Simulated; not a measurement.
# Magnetic couplings in K₂NiO₂

K₂NiO₂ (space group I4/mmm, No. 139), with a = 3.953 Å and c = 12.838 Å. The couplings belong to the antiferromagnetic state, computed with PBEsol+U (a plane-wave cutoff of 420 eV and 10 × 10 × 5 k-points for the magnetic cell of 10 atoms), with U = 6 eV on Ni d; the moments are 1.33 μB on Ni, counted near the atoms alone. They come from small turns of the moments, whose directions were held while everything else could respond. J is defined by E = −Σ J(ij) e(i)·e(j), with unit vectors along the moments and each pair counted twice, so positive values favour parallel moments.

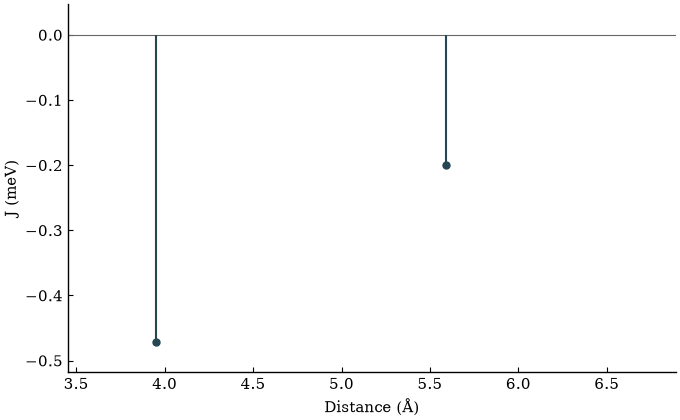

Pairs Ni–Ni at 3.95 Å (4 neighbours) have the strongest coupling: −0.47 meV, which favours antiparallel moments. The next strongest, −0.20 meV at 5.59 Å, also favours antiparallel moments. No pair farther apart than 5.59 Å has more than a tenth of the largest coupling. Not all pairs are satisfied: 30 % of the summed |J| works against the order that the crystal takes in this run. As a check, the couplings were set against total energies of other collinear orders: the costlier of the two lies 4.12 meV a magnetic atom above this state in self-consistent runs, and 3.82 meV by the couplings. Whether the real crystal orders in this way isn't compared here.

Run times and hardware (PBEsol+U, spin-polarised, K2NiO2, cutoff 420 eV), all on 4 threads of Arm Neoverse V2, shared host:

| run | atoms | k-mesh | wall time |
| --- | --- | --- | --- |
| SCF | 5 | 10×10×10 | 4.3 min |
| SCF | 10 | 10×5×10 | 66 s |
| SCF, exchange couplings and bands, from a saved state | 10 | 10×10×5 | 35 min |

Each time is that of one step. Some steps read the files of earlier runs, which need not all be listed here.
